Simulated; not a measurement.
**PbO (model structure): convergence and level of theory in optics**

Aim: to see which settings the spectrum of PbO (model structure) depends on, and what each costs. The structure is a model built here, which may or may not match a known phase.

Main program and level: unnamed code; DFT, PBE, plane-wave PAW, default files, scalar-relativistic, independent-particle optical response without local fields.

**1. Starting point**

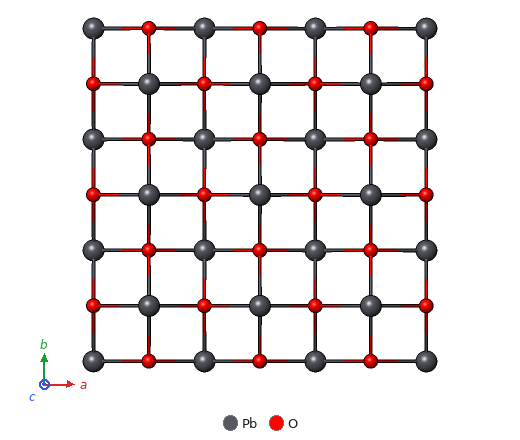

Start, viewed from above; lead dark grey, oxygen red. 3×3×1 cells are drawn. Some periodic images of atoms are drawn too.

The cell holds 4 atoms: 2 Pb and 2 O. Cell: a = 3.990 Å, b = 3.990 Å, c = 28.598 Å, α = 90.0°, β = 90.0°, γ = 90.0°. All Sn replaced by Pb in a single layer of SnO. Vacuum lies along c. The height across the vacuum is the one that the program set for its solve, not the one typed.

**2. Relaxation**

The structure was built or cut out here, so it is relaxed before any spectrum is computed.

This step: DFT, PBE, plane-wave PAW, default files, scalar-relativistic, relaxation.

Contents of input.yaml:

```yaml
crystal:
  lattice:
    - [3.99017188, 0.0, 0.0]
    - [-0.00128858, 3.99017168, 0.0]
    - [0.0, 0.0, 18.32770384]
  atoms:
    - { symbol: Pb, position: [0.0, 0.0, 0.43454613] }
    - { symbol: Pb, position: [0.5, 0.5, 0.56545387] }
    - { symbol: O, position: [0.498491, 0.001509, 0.5] }
    - { symbol: O, position: [0.998491, 0.501509, 0.5] }
  periodic: [true, true, false]
kpoints:
  mp_grid: { grid: [7, 7, 1] }
scf:
  occupations: { method: fermi_dirac, width: 0.05 }
hamiltonian:
  xc: pbe
  pseudopotentials: { kind: paw }
output:
  forces: true
  stress: true
relax:
  f_tol: 0.02
  max_steps: 50
  cell: {}
```

On the command line:

```sh
> dft run input.yaml --threads 4 --pin off --max-ram 8192MiB --backend cpu --events-out ev --progress --plain --runs-dir out
```

Numbers of over 12 decimals in the logs are rounded to 6 here.

What it wrote:

```text
[...]
cell:  # Å, volume = 468.8630 Å³
    - [4.049035, 0.000659993, 0.0]
    - [-0.000647596, 4.049035, 0.0]
    - [0.0, 0.0, 28.598477]
  atoms:
    - { symbol: Pb, position: [-0.000748775, 0.000748775, 0.278648] }
    - { symbol: Pb, position: [0.499251, 0.500749, 0.362215] }
    - { symbol: O, position: [0.499240, 0.000760225, 0.320431] }
    - { symbol: O, position: [0.999240, 0.500760, 0.320431] }
[key lines of the parts left out:]
SCF converged after 6 iterations
Free energy (F): -24947.090668 eV
Fermi energy:    -3.238375 eV
P = ½ c Tr σ = 0.0101 N/m
```

The job ended after 13 s (4 threads of Intel Xeon 6975P-C (Granite Rapids), shared host; peak memory 0.92 GiB).

With the open boundary the program solves in a cell lengthened to 28.6 Å along the normal; volumes below are of that cell.

The steps of the relaxation:

```csv
step,energy less that of the first step (eV),largest force component (eV/Å),volume (Å³)
1,0.0000,0.2839,455.33
2,-0.0067,0.2764,461.92
3,-0.0127,0.0323,466.06
4,-0.0125,0.0075,467.79
5*,-0.0174,0.0075,467.79
6,-0.0171,0.0002,468.86
7*,-0.0175,0.0002,468.86
```

Relaxation steps marked * repeat the geometry before them on a plane-wave basis chosen anew for their cell, so energy and pressure can jump there.

Forces are held to the 4 operations that the run works with; a distortion that breaks them can't arise in this run.

```csv
cell as run,before,after,change
a (Å),3.990,4.049,+1.5 %
b (Å),3.990,4.049,+1.5 %
γ (°),90.02,90.00,-0.0 %
```

Final coordinates:

```xyz
4
Lattice="4.0490 0.0007 0.0000 -0.0006 4.0490 0.0000 0.0000 0.0000 28.5985" Properties=species:S:1:pos:R:3
Pb   -0.0030    0.0030    7.9689
Pb    2.0212    2.0279   10.3588
O     2.0214    0.0034    9.1639
O     4.0456    2.0283    9.1639
```

The relaxation ends with a largest force component of 1.9e-4 eV/Å.

**3. Spectrum**

The spectrum is a sum over vertical transitions between filled and empty bands at the fixed density, so many empty bands are needed.

This step: DFT, PBE, plane-wave PAW, default files, scalar-relativistic, independent-particle optical response without local fields.

Contents of input.yaml:

```yaml
crystal:
  lattice:
    - [4.049035144, 0.0006599935, 0.0]
    - [-0.0006475958, 4.049035146, 0.0]
    - [0.0, 0.0, 17.39]
  atoms:
    - { symbol: Pb, position: [-0.0007487753, 0.0007487753, 0.4312860252] }
    - { symbol: Pb, position: [0.4992512247, 0.5007487753, 0.5687139748] }
    - { symbol: O, position: [0.4992397753, 0.0007602247, 0.5] }
    - { symbol: O, position: [0.9992397753, 0.5007602247, 0.5] }
kpoints:
  mp_grid: { grid: [7, 7, 1] }
scf:
  occupations: { method: fixed }
hamiltonian:
  xc: pbe
  pseudopotentials: { kind: paw }
output:
  optics:
    e_range: [0, 15]
    de: 0.05
    sigma: 0.1
    nscf_kmesh: { grid: [12, 12, 1] }
    bands: { spectra_wanted_up_to: 15 }
```

What it wrote:

```text
[...]
Crystal: 4 atoms, lattice volume = 285.104 Å³
Basis set: ecut = 420 eV, 5587 PW (Γ)
Bands: 24, of which v1, the nominal top of the filled ones, is band 20 counted from 1 (19 counted from 0)
[...]
k-points: 10 of 49
[...]
SCF 1 converged in 9 iterations: F = -24947.090651 eV  dr2 = 9.84e-12
[...]
SCF converged after 9 iterations
Free energy (F): -24947.090651 eV
[...]
Fermi energy:    -1.007063 eV
[...]
(head of the table of spectra)
# eps_inf(xx yy zz) = 2.538385 2.538385 2.229659
# eps_inf_bands = all
# eps_inf_summed_bands(xx yy zz) = 2.478910 2.478910 2.166709
# eps_inf_completed(xx yy zz) = 2.538385 2.538385 2.229659
# k_sum = mesh_cells
# eps2_relative_error = 0.0012
# eps_inf_relative_error = 0.0042
# f_sum_n_eff(xx yy zz) = 21.584615 21.584615 21.115296 of n_electrons = 40.000000
# f_sum_n_eff_momentum_only(xx yy zz) = 15.645562 15.645562 15.417640
# n_bands = 81
# n_bands_set_by = photon_energy
# valid_up_to_ev = 20.920736
# evaluated_top_ev = 41.700000
# all_electron_strengths = true
# band_completion = completed
# lanczos_steps = 8
# wanted_up_to_ev = 15.000000
# change_inside_cells = 0.0008 (estimated)
```

Run time: 14 s. Hardware: 4 threads; peak memory 1.5 GiB; 52 s of CPU time.

This step gave:

| Property | Result |
| --- | --- |
| static polarisability along x | 2.129 Å |
| onset (0.5 % absorbance, or the direct gap if higher) | 3.428 eV |
| strongest absorbance peak | 4.456 eV |
| peak absorbance | 14.96 % |
| least direct gap on the mesh | 2.501 eV |
| bands summed | 81 |
| spectra valid up to | 20.92 eV |
| program's estimate of the k-sum error in Im epsilon | 0.12 % |
| electrons in the f-sum | 21.58 |

The absorbance of the free sheet, E ∥ x or y has structure finer than the step of the table below, so its rows give means over 0.5 eV, whole bins alone (the curve runs from 0 to 15 eV). Peaks (eV: height): 4.15: 14.1, 4.45: 14.9, 5.05: 8.78, 5.60: 10.7, 6.30: 12.4, 7.10: 10.5, 8.35: 7.42.

Absorbance of the free sheet, E ∥ x or y against photon energy; means over each step:

```csv
photon energy (eV),"absorbance of the free sheet, E ∥ x or y (%)"
2.5,9.9e-5
3.0,0.0138
3.5,3.26
4.0,11.1
4.5,10.7
5.0,7.26
5.5,8.70
6.0,9.63
6.5,10.8
7.0,9.85
7.5,7.91
8.0,4.79
8.5,5.54
9.0,3.46
9.5,5.82
10.0,5.08
10.5,5.21
11.0,4.82
11.5,3.50
12.0,3.76
12.5,3.40
13.0,3.66
13.5,3.50
14.0,4.26
14.5,4.08
```

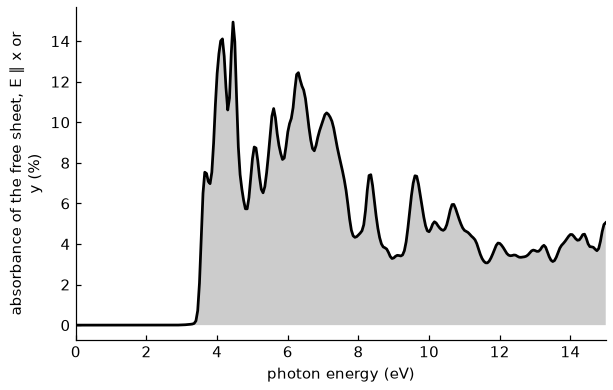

Absorbance of the free sheet, E ∥ x or y, plotted against photon energy.

**4. Spin-orbit coupling**

Spin-orbit coupling splits p, d and f bands, most on heavy atoms, and doubles the states to solve for.

This step: DFT, PBE, plane-wave PAW, default files, with spin-orbit coupling, independent-particle optical response without local fields.

Changes to input.yaml since step 3:

```diff
@@ -16,3 +16,6 @@
   xc: pbe
-  pseudopotentials: { kind: paw }
+  pseudopotentials: { kind: paw_fr }
+magnetization:
+  noncollinear: true
+  spin_orbit: true
 output:
```

What it wrote:

```text
[...]
Crystal: 4 atoms, lattice volume = 285.104 Å³
Basis set: ecut = 420 eV, 5587 PW (Γ)
Bands: 48, of which v1, the nominal top of the filled ones, is band 40 counted from 1 (39 counted from 0)
[...]
k-points: 10 of 49
[...]
SCF 1 converged in 12 iterations: F = -25024.037159 eV  dr2 = 8.23e-13
[...]
SCF converged after 12 iterations
Magnetization: |M| = 0.0000 μB,  M = (+0.0000, +0.0000, +0.0000) μB
[...]
Free energy (F): -25024.037159 eV
[...]
Fermi energy:    -1.103011 eV
[...]
(head of the table of spectra)
# eps_inf(xx yy zz) = 2.596999 2.596999 2.218204
# eps_inf_bands = all
# eps_inf_summed_bands(xx yy zz) = 2.536090 2.536090 2.153794
# eps_inf_completed(xx yy zz) = 2.596999 2.596999 2.218204
# k_sum = mesh_cells
# eps2_relative_error = 0.0011
# eps_inf_relative_error = 0.0042
# f_sum_n_eff(xx yy zz) = 21.296901 21.296901 20.826878 of n_electrons = 40.000000
# f_sum_n_eff_momentum_only(xx yy zz) = 15.572139 15.572139 15.351777
# n_bands = 159
# n_bands_set_by = photon_energy
# valid_up_to_ev = 20.843670
# evaluated_top_ev = 41.700000
# all_electron_strengths = true
# band_completion = completed
# lanczos_steps = 8
# wanted_up_to_ev = 15.000000
# change_inside_cells = 0.0007 (estimated)
```

Wall time 2.4 min (4 threads); peak memory 3.2 GiB; 8.8 min of CPU time.

Numbers from this step:

```
static polarisability along x                         : 2.210 Å
onset (0.5 % absorbance, or the direct gap if higher) : 3.355 eV
strongest absorbance peak                             : 4.316 eV
peak absorbance                                       : 16.92 %
least direct gap on the mesh                          : 2.422 eV
bands summed                                          : 159
spectra valid up to                                   : 20.84 eV
program's estimate of the k-sum error in Im epsilon   : 0.11 %
electrons in the f-sum                                : 21.30
```

The absorbance of the free sheet has structure finer than the step of the table below, so its rows give means over 1 eV, whole bins alone (the curve runs from 0 to 15 eV). Peaks (eV: height): base run 4.2: 14.1, 4.5: 14.9, 5.0: 8.78, 5.6: 10.7, 6.3: 12.4, 7.1: 10.5, 8.3: 7.42; spin-orbit coupling 4.3: 16.9, 6.5: 11.3, 9.4: 6.50.

The runs together. Table of absorbance of the free sheet by photon energy; means over each step:

```csv
photon energy (eV),base run (%),spin-orbit coupling (%)
1,0,0
2,0,0.00312
3,0.114,0.444
4,10.2,12.2
5,7.70,6.10
6,10.3,9.84
7,9.57,8.60
8,5.79,5.53
9,3.96,5.01
10,5.49,4.91
11,4.79,4.39
12,3.52,3.55
13,3.55,3.32
14,4.09,3.86
```

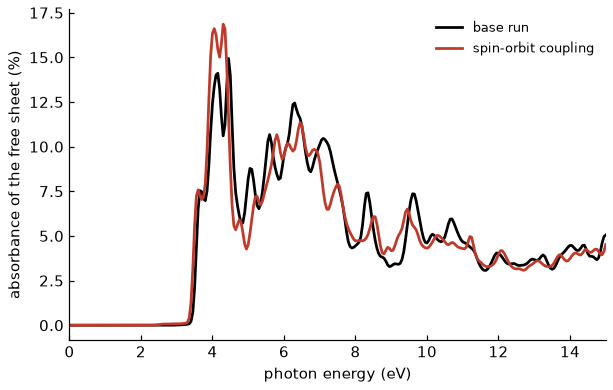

Absorbance of the free sheet, plotted against photon energy.

The static polarisability goes from 2.13 to 2.21 Å, the least direct gap goes from 2.50 to 2.42 eV, the onset goes from 3.43 to 3.36 eV and the strongest peak goes from 4.46 to 4.32 eV, at 10 times the base run's time.

**5. Open boundary along the normal**

Images of the sheet along the normal can still act on each other, so their distance or their coupling is changed.

This step: DFT, PBE, plane-wave PAW, default files, scalar-relativistic, independent-particle optical response without local fields.

Changes to input.yaml since step 4:

```diff
@@ -10,2 +10,3 @@
     - { symbol: O, position: [0.9992397753, 0.5007602247, 0.5] }
+  periodic: [true, true, false]
 kpoints:
@@ -16,6 +17,3 @@
   xc: pbe
-  pseudopotentials: { kind: paw_fr }
-magnetization:
-  noncollinear: true
-  spin_orbit: true
+  pseudopotentials: { kind: paw }
 output:
```

What it wrote:

```text
[...]
Crystal: 4 atoms, lattice volume = 468.556 Å³
Basis set: ecut = 420 eV, 9199 PW (Γ)
Bands: 24, of which v1, the nominal top of the filled ones, is band 20 counted from 1 (19 counted from 0)
[...]
k-points: 10 of 49
[...]
SCF 1 converged in 10 iterations: F = -24947.090794 eV  dr2 = 1.87e-12
[...]
SCF converged after 10 iterations
Free energy (F): -24947.090794 eV
[...]
Fermi energy:    -4.518473 eV
[...]
(head of the table of spectra)
# eps_inf(xx yy zz) = 1.936199 1.936199 1.748195
# eps_inf_bands = all
# eps_inf_summed_bands(xx yy zz) = 1.900674 1.900674 1.710598
# eps_inf_completed(xx yy zz) = 1.936199 1.936199 1.748195
# k_sum = mesh_cells
# eps2_relative_error = 0.0014
# eps_inf_relative_error = 0.0045
# f_sum_n_eff(xx yy zz) = 21.909024 21.909024 21.445104 of n_electrons = 40.000000
# f_sum_n_eff_momentum_only(xx yy zz) = 15.807016 15.807016 15.584396
# n_bands = 106
# n_bands_set_by = photon_energy
# valid_up_to_ev = 21.648711
# evaluated_top_ev = 42.050000
# all_electron_strengths = true
# band_completion = completed
# lanczos_steps = 7
# wanted_up_to_ev = 15.000000
# change_inside_cells = 0.0005 (estimated)
```

Run time: 28 s. Hardware: 4 threads; peak memory 2.2 GiB; 1.8 min of CPU time.

Numbers from this step:

```
static polarisability along x                         : 2.129 Å
onset (0.5 % absorbance, or the direct gap if higher) : 3.429 eV
strongest absorbance peak                             : 4.456 eV
peak absorbance                                       : 14.97 %
least direct gap on the mesh                          : 2.501 eV
bands summed                                          : 106
spectra valid up to                                   : 21.65 eV
program's estimate of the k-sum error in Im epsilon   : 0.14 %
electrons in the f-sum                                : 21.91
```

The absorbance of the free sheet has structure finer than the step of the table below, so its rows give means over 1 eV, whole bins alone (the curve runs from 0 to 15 eV). Peaks (eV: height): base run 4.2: 14.1, 4.5: 14.9, 5.0: 8.78, 5.6: 10.7, 6.3: 12.4, 7.1: 10.5, 8.3: 7.42; open boundary along the normal 4.2: 14.1, 4.5: 15.0, 5.0: 8.78, 5.6: 11.2, 6.3: 12.1, 7.1: 10.6, 9.6: 7.42.

The runs together. Table of absorbance of the free sheet by photon energy; means over each step:

```csv
photon energy (eV),base run (%),open boundary along the normal (%)
2,0,0
3,0.114,0.112
4,10.2,10.2
5,7.70,7.63
6,10.3,10.3
7,9.57,9.64
8,5.79,5.57
9,3.96,4.18
10,5.49,5.67
11,4.79,4.42
12,3.52,3.65
13,3.55,3.61
14,4.09,4.12
```

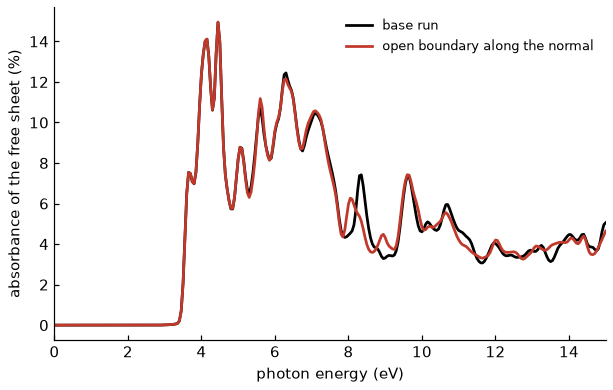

Absorbance of the free sheet against photon energy.

The static polarisability stays at 2.13 Å, the least direct gap stays at 2.50 eV, the onset stays at 3.43 eV and the strongest peak stays at 4.46 eV, at 2.0 times the base run's time.

**6. A changed input**

In this try the input is made faulty on purpose, to show what that does.

Changes to input.yaml since step 5:

```diff
@@ -10,3 +10,2 @@
     - { symbol: O, position: [0.9992397753, 0.5007602247, 0.5] }
-  periodic: [true, true, false]
 kpoints:
@@ -15,2 +14,4 @@
   occupations: { method: fixed }
+  n_extra_bands: 1
+  max_iter: 60
 hamiltonian:
@@ -24,2 +25,2 @@
     nscf_kmesh: { grid: [12, 12, 1] }
-    bands: { spectra_wanted_up_to: 15 }
+    bands: scf
```

What it wrote:

```text
Warning: the atoms were moved onto the symmetric positions of the space group found under crystal.symmetry.tolerance 1.0e-5 (fractional; no operation is sought that the atoms, as they stand in a round, miss by more than twice it, and no atom is moved by as much as it), and the run uses the moved positions. Before a round's move an operation carried an atom to 6.56e-5 Å from where it should land, the largest such dist [...]
[...]
Crystal: 4 atoms, lattice volume = 285.104 Å³
Basis set: ecut = 420 eV, 5587 PW (Γ)
Bands: 21, of which v1, the nominal top of the filled ones, is band 20 counted from 1 (19 counted from 0)
Symmetry: 16 space group operations
[...]
k-points: 10 of 49
[...]
SCF iter   1: F=—  HF=-24947.086617 eV  |F-HF|=—  |Δ(HF+E_count)|=         —  Δρ=1.10e-3  dr2=6.04e-3  ethr=1.77e-3  ⟨swp⟩=5.3  Hψ=978  notcnv=0
[...]
SCF iter   9: F=-24947.090651 eV  HF=-24947.090651 eV  |F-HF|=1.82e-11  |Δ(HF+E_count)|=  5.46e-11  Δρ=9.36e-9  dr2=2.58e-13  ethr=1.00e-12  ⟨swp⟩=3.8  Hψ=665  notcnv=0
SCF 1 converged in 9 iterations: F = -24947.090651 eV  dr2 = 2.58e-13
[...]
NSCF: frozen V_eff on 28 k-points
[...]
SCF converged after 9 iterations
Free energy (F): -24947.090651 eV
[...]
Internal energy: -24947.090651 eV  (E = F + TS)
E sigma→0 (E₀):  -24947.090651 eV
Fermi energy:    -1.007064 eV
[...]
--- Band table (eV; the first three rows and the last of 10) ---
  k-point 0: bands = [... 16 lower, -2.0912, -2.0558, -2.0558, -1.0071, 1.4943]
  k-point 1: bands = [... 16 lower, -2.4000, -2.1861, -2.0050, -1.0244, 1.8475]
  k-point 2: bands = [... 16 lower, -2.7357, -2.5436, -2.1245, -1.1334, 2.5436]
  k-point 9: bands = [... 16 lower, -2.3236, -2.0950, -1.6712, -1.4635, 2.1150]
```

Elapsed: 6.8 s, on 4 threads; peak memory 0.9 GiB.

The column dr2 measures how far the density is from self-consistency, as an energy; F and HF (Harris–Foulkes) agree once it is small.

The run finished. A setting was moved off its sound value on purpose, so it serves as a test and not as the result.

The fault put into the input: too few empty bands for the window (output.optics.bands = "scf" and scf.n_extra_bands = 1).

The base run's input doesn't have this fault.

The static polarisability goes from 2.13 to 0.570 Å and the least direct gap stays at 2.50 eV, in 50 % of the base run's time.

The runs together. The absorbance of the free sheet by photon energy; read off at these points:

```csv
photon energy (eV),sound run (%),this run (%)
2.0,0,3.4e-14
3.0,0.00978,-
4.0,12.4,-
4.2,13.3,-
4.4,13.4,-
5.0,8.21,-
5.6,10.7,-
6.0,9.52,-
6.3,12.4,-
7.0,10.1,-
8.0,4.45,-
9.0,3.31,-
10.0,4.60,-
11.0,4.67,-
12.0,4.03,-
13.0,3.68,-
14.0,4.47,-
15.0,5.05,-
```

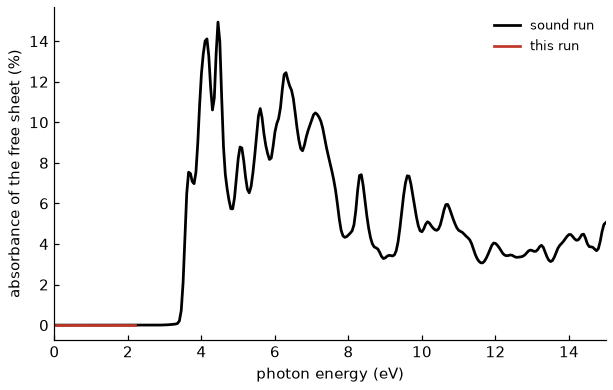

Absorbance of the free sheet against photon energy.

[end of part 1 of 2]

[Logs are printed without paths, hosts, clocks, repeated set-up lines and the standing remarks that a program may print on its own settings, such as how far it seeks lower states.]

[Hosts, paths, dates, database ids (printed as entryN), source tags and the programs' standing remarks are cut or masked in the printed files.]
